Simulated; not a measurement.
# Geometry relaxation, with input and output: NbAs (part 1 of 2)

- system: NbAs (I4₁md, 8 atoms in the cell)
- method: DFT PBE, scalar-relativistic, plane waves, PAW, no spin polarisation

The structure derives from an entry of the Crystallography Open Database. It belongs to a series of runs on one base structure; here: uniaxial strain along c, a, b and atoms relaxed: -2.0 %.

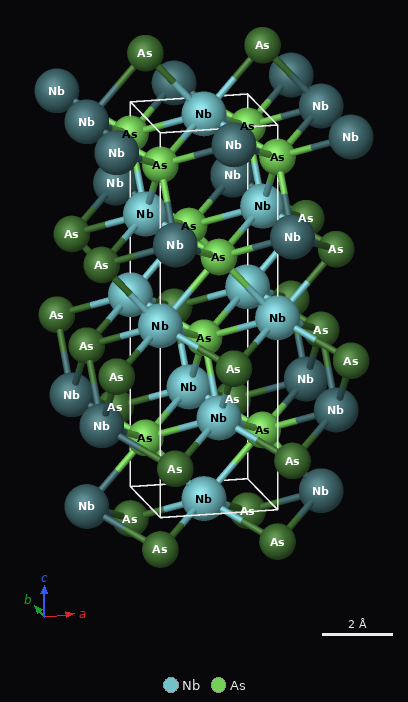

Fig. 1: The structure as given in the input (ball-and-stick view of the cell of the calculation, seen slightly off an axis; neighbours outside the cell are drawn fainter). Near neighbours in the crystal (not all of them lie inside the picture): Nb has 6 As at 2.61 to 2.64 Å; As has 6 Nb at 2.61 to 2.64 Å.

Input file:
```yaml
crystal:
  lattice:
    - [3.4908494623, 0.0, 0.0]
    - [0.0, 3.4908494623, 0.0]
    - [0.0, 0.0, 11.5141810538]
  atoms:
    - { symbol: Nb, position: [0.5, 0.5, 0.9988964711] }
    - { symbol: Nb, position: [0.5, 0.0, 0.2488964711] }
    - { symbol: Nb, position: [0.0, 0.0, 0.4988964711] }
    - { symbol: Nb, position: [0.0, 0.5, 0.7488964711] }
    - { symbol: As, position: [0.0, 0.0, 0.9171035289] }
    - { symbol: As, position: [0.0, 0.5, 0.1671035289] }
    - { symbol: As, position: [0.5, 0.5, 0.4171035289] }
    - { symbol: As, position: [0.5, 0.0, 0.6671035289] }
basis:
  ecutwfc: 420
kpoints:
  mp_grid: { grid: [10, 10, 4] }
hamiltonian:
  xc: pbe
scf:
  occupations: { method: gaussian, width: 0.1 }
output:
  forces: true
  stress: true
  eigenvalues: true
relax:
  adjacent_minimum: "off"
  f_tol: 0.008
  max_steps: 40
  cell: { stress_tol: 0.015, fix: [c, angles] }
```

Launch command:
```bash
dft run input.yaml --threads 1 --pin off --max-ram 2560MiB --backend cpu --events-out ev --progress --plain --runs-dir out
```

Log:
```
Engine: dft, aarch64-unknown-linux-gnu
Pseudopotentials: kind: paw
Pseudopotential: Nb, paw, valence charge 13, recommended cutoff 420 eV (normal), Nb.paw
Pseudopotential: As, paw, valence charge 15, recommended cutoff 420 eV (normal), As.paw
Functional definition: PBE
  parameter kappa = 0.804
  parameter beta = 0.06672455060314922
  exchange = pbe_x(kappa = kappa, mu = beta*pi^2/3)
  correlation = pbe_c(beta = beta)
Crystal: 8 atoms, lattice volume = 140.312 Å³
Basis set: ecut = 420 eV, 2723 PW (Γ), exchange–correlation on 48×48×160 points (8 copies of the dense FFT grid, shifted against one another)
Bands: 68, of which v1, the nominal top of the filled ones, is band 56 counted from 1 (55 counted from 0)
Symmetry: 16 space group operations
Space group: I41md (ITA 109), of the structure as read, at distance tolerance 5.2e-5 Å
k-points: 63 of 400 (time reversal used)
Non-local potential: Nb, projectors of the file, l = 0: 3, l = 1: 2, l = 2: 2, l = 3: 1
Non-local potential: As, projectors of the file, l = 0: 2, l = 1: 2, l = 2: 3, l = 3: 1
PAW form: soft (Blöchl's): semilocal exchange-correlation on the pseudo side does not see the compensation charge
PAW one-centre angular grid: Nb, 590 points (default); XC on 64 Gauss nodes
PAW one-centre angular grid: As, 590 points (default); XC on 64 Gauss nodes
Initial density: superposition of atomic densities (neutral atoms: chi_scale 0, normalization atom), corrected by the library's trained network
Initial wavefunctions: pseudopotential atomic-orbital guess
Functional: x = pbe(κ = 0.804, μ = 0.2195149727645171), c = pbe(β = 0.06672455060314922)
SCF iter   1: F=—  HF=-37639.164714 eV  |F-HF|=—  |Δ(HF+E_count)|=         —  Δρ=6.67e-3  dr2=3.82e-2  ethr=1.77e-3  ⟨swp⟩=5.7  Hψ=16130  notcnv=0
preconditioner: auto → Kerker (q_TF=auto, 2.628 Å⁻¹)  [metal: Δε(μ)=0.024 eV  Ē_g=6.885 eV  σ=0.100 eV  W_gap=0.14  n_scr=48 (ndim 8)  ℏωp=19.8 eV  f_vac=0.000  D(μ)=1.77/eV (n_scr^D=4)]
SCF iter   2: F=—  HF=-37639.165353 eV  |F-HF|=—  |Δ(HF+E_count)|=   6.40e-4  Δρ=3.94e-3  dr2=1.32e-2  ethr=3.41e-5  ⟨swp⟩=1.0  Hψ=4977  notcnv=0
SCF iter   3: F=—  HF=-37639.167239 eV  |F-HF|=—  |Δ(HF+E_count)|=   1.89e-3  Δρ=5.78e-4  dr2=4.11e-4  ethr=1.18e-5  ⟨swp⟩=3.0  Hψ=7541  notcnv=0
SCF iter   4: F=—  HF=-37639.167043 eV  |F-HF|=—  |Δ(HF+E_count)|=   1.96e-4  Δρ=2.86e-4  dr2=1.34e-4  ethr=3.67e-7  ⟨swp⟩=2.0  Hψ=7063  notcnv=0
SCF iter   5: F=—  HF=-37639.167028 eV  |F-HF|=—  |Δ(HF+E_count)|=   1.52e-5  Δρ=7.86e-5  dr2=1.12e-5  ethr=1.19e-7  ⟨swp⟩=2.0  Hψ=4804  notcnv=0
SCF iter   6: F=—  HF=-37639.167111 eV  |F-HF|=—  |Δ(HF+E_count)|=   8.27e-5  Δρ=1.84e-5  dr2=5.90e-7  ethr=9.97e-9  ⟨swp⟩=2.0  Hψ=7242  notcnv=0
SCF iter   7: F=-37639.167111 eV  HF=-37639.167111 eV  |F-HF|=4.71e-9  |Δ(HF+E_count)|=   1.59e-8  Δρ=4.09e-6  dr2=2.58e-8  ethr=8.93e-11  ⟨swp⟩=8.1  Hψ=17264  notcnv=0
SCF 1 converged in 7 iterations: F = -37639.167111 eV  dr2 = 2.58e-8
  greatest PAW one-centre occupation: 0.999 electrons in one spin orbital (limit 2), on the As atom at site 7 (counted from 0), in its partial waves of l = 2
relax step   1: F+E_penalty+E_count = -37639.16711064 eV  Δ(F+E_penalty+E_count) = +0.000e0 eV  max|allowed force component| = 1.688e-1 eV/Å  Δτ_max = 0.0000 Å  P = +1.388 GPa  Ω = 140.312 Å³  fix = [c, alpha, beta, gamma]  reactions: c +3.985 GPa  (7 SCF iters, dr2 threshold 1.00e-7 eV, accepted)
Crystal: 8 atoms, lattice volume = 140.701 Å³
Basis set: ecut = 420 eV, 2739 PW (Γ), exchange–correlation on 48×48×160 points (8 copies of the dense FFT grid, shifted against one another)
Initial density: handed on by an earlier stage of this run
Initial wavefunctions: those handed on with the density
iter 1 solved again at ethr=8.35e-7 eV; its pass at ethr=3.10e-3 eV (dr2=9.35e-4 eV) is discarded
SCF iter   1: F=—  HF=-37639.170793 eV  |F-HF|=—  |Δ(HF+E_count)|=         —  Δρ=1.13e-3  dr2=9.62e-4  ethr=8.35e-7  ⟨swp⟩=2.3  Hψ=16671  notcnv=0
preconditioner: auto → Kerker (q_TF=auto, 2.627 Å⁻¹)  [metal: Δε(μ)=0.030 eV  Ē_g=6.841 eV  σ=0.100 eV  W_gap=0.17  n_scr=48 (ndim 8)  ℏωp=19.8 eV  f_vac=0.000  D(μ)=1.81/eV (n_scr^D=4)]
SCF iter   2: F=—  HF=-37639.170740 eV  |F-HF|=—  |Δ(HF+E_count)|=   5.30e-5  Δρ=7.03e-4  dr2=4.02e-4  ethr=8.35e-7  ⟨swp⟩=1.0  Hψ=4284  notcnv=0
SCF iter   3: F=—  HF=-37639.170791 eV  |F-HF|=—  |Δ(HF+E_count)|=   5.17e-5  Δρ=7.00e-5  dr2=5.10e-6  ethr=3.59e-7  ⟨swp⟩=2.2  Hψ=6306  notcnv=0
SCF iter   4: F=—  HF=-37639.170789 eV  |F-HF|=—  |Δ(HF+E_count)|=   2.03e-6  Δρ=3.88e-5  dr2=1.08e-6  ethr=4.55e-9  ⟨swp⟩=2.0  Hψ=7438  notcnv=0
iter 5 did not close the SCF: its close was put off for the readings that it lacked (scf_convergence_deferred on its scf_iter line)
SCF iter   5: F=-37639.170790 eV  HF=-37639.170790 eV  |F-HF|=3.55e-9  |Δ(HF+E_count)|=   2.86e-7  Δρ=9.57e-6  dr2=9.02e-8  ethr=9.63e-10  ⟨swp⟩=2.0  Hψ=7564  notcnv=0
SCF iter   6: F=-37639.170790 eV  HF=-37639.170790 eV  |F-HF|=1.45e-9  |Δ(HF+E_count)|=   1.85e-8  Δρ=1.80e-6  dr2=5.72e-9  ethr=8.06e-11  ⟨swp⟩=2.0  Hψ=12096  notcnv=0
SCF 2 converged in 6 iterations: F = -37639.170790 eV  dr2 = 5.72e-9
relax step   2: F+E_penalty+E_count = -37639.17078955 eV  Δ(F+E_penalty+E_count) = -3.679e-3 eV  max|allowed force component| = 8.879e-2 eV/Å  Δτ_max = 0.0128 Å  P = +0.780 GPa  Ω = 140.701 Å³  energy of the carried Pulay correction = -6.958e-5 eV  fix = [c, alpha, beta, gamma]  reactions: c +2.813 GPa  (6 SCF iters, dr2 threshold 8.00e-7 eV, accepted)
Crystal: 8 atoms, lattice volume = 140.466 Å³
iter 1 solved again at ethr=1.06e-7 eV; its pass at ethr=3.10e-3 eV (dr2=1.18e-4 eV) is discarded
SCF iter   1: F=—  HF=-37639.172560 eV  |F-HF|=—  |Δ(HF+E_count)|=         —  Δρ=4.01e-4  dr2=1.19e-4  ethr=1.06e-7  ⟨swp⟩=3.4  Hψ=19158  notcnv=0
preconditioner: auto → Kerker (q_TF=auto, 2.627 Å⁻¹)  [metal: Δε(μ)=0.030 eV  Ē_g=6.853 eV  σ=0.100 eV  W_gap=0.17  n_scr=48 (ndim 8)  ℏωp=19.8 eV  f_vac=0.000  D(μ)=1.80/eV (n_scr^D=4)]
SCF iter   2: F=—  HF=-37639.172638 eV  |F-HF|=—  |Δ(HF+E_count)|=   7.79e-5  Δρ=2.50e-4  dr2=5.02e-5  ethr=1.06e-7  ⟨swp⟩=1.0  Hψ=4284  notcnv=0
SCF iter   3: F=—  HF=-37639.172634 eV  |F-HF|=—  |Δ(HF+E_count)|=   3.49e-6  Δρ=2.41e-5  dr2=5.53e-7  ethr=4.48e-8  ⟨swp⟩=2.0  Hψ=6290  notcnv=0
iter 4 did not close the SCF: its close was put off for the readings that it lacked (scf_convergence_deferred on its scf_iter line)
SCF iter   4: F=-37639.172634 eV  HF=-37639.172634 eV  |F-HF|=7.63e-9  |Δ(HF+E_count)|=   1.56e-7  Δρ=1.30e-5  dr2=1.17e-7  ethr=4.93e-10  ⟨swp⟩=2.0  Hψ=7426  notcnv=0
iter 5 did not close the SCF: its close was put off for the readings that it lacked (scf_convergence_deferred on its scf_iter line)
SCF iter   5: F=-37639.172634 eV  HF=-37639.172634 eV  |F-HF|=7.42e-10  |Δ(HF+E_count)|=   3.59e-8  Δρ=3.40e-6  dr2=1.21e-8  ethr=1.05e-10  ⟨swp⟩=2.0  Hψ=7556  notcnv=0
SCF iter   6: F=-37639.172634 eV  HF=-37639.172634 eV  |F-HF|=1.24e-10  |Δ(HF+E_count)|=   2.77e-9  Δρ=5.91e-7  dr2=6.56e-10  ethr=1.08e-11  ⟨swp⟩=1.1  Hψ=10092  notcnv=0
SCF 3 converged in 6 iterations: F = -37639.172634 eV  dr2 = 6.56e-10
  greatest PAW one-centre occupation: 0.999 electrons in one spin orbital (limit 2), on the As atom at site 6 (counted from 0), in its partial waves of l = 2
relax step   3: F+E_penalty+E_count = -37639.17263435 eV  Δ(F+E_penalty+E_count) = -1.845e-3 eV  max|allowed force component| = 2.775e-3 eV/Å  Δτ_max = 0.0045 Å  P = +1.109 GPa  Ω = 140.466 Å³  energy of the carried Pulay correction = -2.753e-5 eV  fix = [c, alpha, beta, gamma]  reactions: c +3.291 GPa  (6 SCF iters, dr2 threshold 4.93e-7 eV, accepted)
Crystal: 8 atoms, lattice volume = 140.475 Å³
iter 1 solved again at ethr=1.02e-10 eV; its pass at ethr=3.10e-3 eV (dr2=1.14e-7 eV) is discarded
SCF iter   1: F=—  HF=-37639.172551 eV  |F-HF|=—  |Δ(HF+E_count)|=         —  Δρ=1.21e-5  dr2=1.40e-7  ethr=1.02e-10  ⟨swp⟩=3.0  Hψ=19008  notcnv=0
preconditioner: auto → Kerker (q_TF=auto, 2.627 Å⁻¹)  [metal: Δε(μ)=0.030 eV  Ē_g=6.852 eV  σ=0.100 eV  W_gap=0.17  n_scr=48 (ndim 8)  ℏωp=19.8 eV  f_vac=0.000  D(μ)=1.80/eV (n_scr^D=4)]
SCF iter   2: F=—  HF=-37639.172635 eV  |F-HF|=—  |Δ(HF+E_count)|=   8.38e-5  Δρ=7.48e-6  dr2=5.84e-8  ethr=1.02e-10  ⟨swp⟩=2.0  Hψ=6298  notcnv=0
SCF iter   3: F=—  HF=-37639.172635 eV  |F-HF|=—  |Δ(HF+E_count)|=   1.05e-8  Δρ=8.78e-7  dr2=9.67e-10  ethr=5.21e-11  ⟨swp⟩=2.3  Hψ=5388  notcnv=0
iter 4 did not close the SCF: its close was put off for the readings that it lacked (scf_convergence_deferred on its scf_iter line)
SCF iter   4: F=-37639.172635 eV  HF=-37639.172635 eV  |F-HF|=1.16e-10  |Δ(HF+E_count)|=    0.00e0  Δρ=3.04e-7  dr2=9.74e-11  ethr=1.00e-12  ⟨swp⟩=2.0  Hψ=7562  notcnv=0
iter 5 did not close the SCF: its close was put off for the readings that it lacked (scf_convergence_deferred on its scf_iter line)
SCF iter   5: F=-37639.172635 eV  HF=-37639.172635 eV  |F-HF|=7.28e-12  |Δ(HF+E_count)|=  4.37e-11  Δρ=1.25e-7  dr2=1.74e-11  ethr=1.00e-12  ⟨swp⟩=2.6  Hψ=6022  notcnv=0
SCF iter   6: F=-37639.172635 eV  HF=-37639.172635 eV  |F-HF|=7.28e-12  |Δ(HF+E_count)|=  7.28e-12  Δρ=3.78e-8  dr2=1.78e-12  ethr=1.00e-12  ⟨swp⟩=2.0  Hψ=12022  notcnv=0
SCF 4 converged in 6 iterations: F = -37639.172635 eV  dr2 = 1.78e-12
relax step   4: F+E_penalty+E_count = -37639.17263468 eV  Δ(F+E_penalty+E_count) = -3.302e-7 eV  max|allowed force component| = 1.254e-5 eV/Å  Δτ_max = 0.0001 Å  P = +1.098 GPa  Ω = 140.475 Å³  energy of the carried Pulay correction = -2.914e-5 eV  fix = [c, alpha, beta, gamma]  reactions: c +3.293 GPa  (6 SCF iters, dr2 threshold 7.53e-10 eV, accepted)
Initial wavefunctions: pseudopotential atomic-orbital guess (no wavefunctions were taken with the density)
iter 1 solved again at ethr=8.15e-9 eV; its pass at ethr=3.10e-3 eV (dr2=9.13e-6 eV) is discarded
SCF iter   1: F=—  HF=-37639.172576 eV  |F-HF|=—  |Δ(HF+E_count)|=         —  Δρ=1.44e-5  dr2=6.42e-9  ethr=8.15e-9  ⟨swp⟩=3.2  Hψ=28721  notcnv=0
SCF iter   2: F=—  HF=-37639.172660 eV  |F-HF|=—  |Δ(HF+E_count)|=   8.46e-5  Δρ=7.33e-6  dr2=1.71e-9  ethr=5.73e-12  ⟨swp⟩=2.0  Hψ=7828  notcnv=0
SCF iter   3: F=—  HF=-37639.172660 eV  |F-HF|=—  |Δ(HF+E_count)|=   2.68e-7  Δρ=7.03e-7  dr2=2.16e-11  ethr=1.53e-12  ⟨swp⟩=1.0  Hψ=4284  notcnv=0
iter 4 did not close the SCF: its close was put off for the readings that it lacked (scf_convergence_deferred on its scf_iter line)
SCF iter   4: F=-37639.172660 eV  HF=-37639.172660 eV  |F-HF|=0.00e0  |Δ(HF+E_count)|=   2.42e-9  Δρ=7.14e-8  dr2=2.23e-12  ethr=1.00e-12  ⟨swp⟩=1.0  Hψ=4284  notcnv=0
iter 5 did not close the SCF: its close was put off for the readings that it lacked (scf_convergence_deferred on its scf_iter line)
SCF iter   5: F=-37639.172660 eV  HF=-37639.172660 eV  |F-HF|=2.18e-11  |Δ(HF+E_count)|=  1.46e-11  Δρ=3.53e-8  dr2=6.73e-13  ethr=1.00e-12  ⟨swp⟩=1.0  Hψ=4284  notcnv=0
iter 6 did not close the SCF: its close was put off for the readings that it lacked (scf_convergence_deferred on its scf_iter line)
SCF iter   6: F=-37639.172660 eV  HF=-37639.172660 eV  |F-HF|=1.46e-11  |Δ(HF+E_count)|=  1.46e-11  Δρ=3.60e-9  dr2=1.77e-14  ethr=1.00e-12  ⟨swp⟩=1.0  Hψ=4284  notcnv=0
iter 7 did not close the SCF: its close was put off for the readings that it lacked (scf_convergence_deferred on its scf_iter line)
SCF iter   7: F=-37639.172660 eV  HF=-37639.172660 eV  |F-HF|=0.00e0  |Δ(HF+E_count)|=    0.00e0  Δρ=8.08e-10  dr2=9.96e-16  ethr=1.00e-12  ⟨swp⟩=1.0  Hψ=4284  notcnv=0
SCF iter   8: F=-37639.172660 eV  HF=-37639.172660 eV  |F-HF|=0.00e0  |Δ(HF+E_count)|=  1.46e-11  Δρ=3.78e-10  dr2=1.13e-16  ethr=1.00e-12  ⟨swp⟩=2.0  Hψ=11518  notcnv=0
SCF 5 converged in 8 iterations: F = -37639.172660 eV  dr2 = 1.13e-16
relax step   5: F+E_penalty+E_count = -37639.17266042 eV  Δ(F+E_penalty+E_count) = -2.574e-5 eV  max|allowed force component| = 1.249e-5 eV/Å  Δτ_max = 0.0000 Å  P = +1.098 GPa  Ω = 140.475 Å³  fix = [c, alpha, beta, gamma]  reactions: c +3.292 GPa  stress off target by 1.60e-3 GPa on what of the cell is left free  SCF on the basis re-selected at this cell (its energy is not comparable with the rows above)  (8 SCF iters)
```

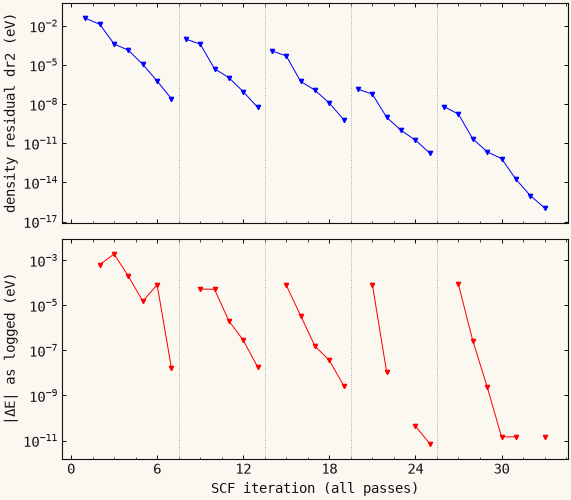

Fig. 2: Convergence of the self-consistent field: density residual dr2 and size of the energy change against the SCF iteration. The dotted lines part the SCF passes of the relaxation: geometry steps, rejected trials and re-solves on a re-selected basis. The 5 passes take 6 to 8 iterations each, 33 in all.

Run time: the PBE cell relaxation behind this (8 atoms in its input) took 4.9 min (wall time) on one thread of Arm Neoverse V2, with a peak memory of 0.68 GiB. The host was shared with other jobs. The program was a development build.
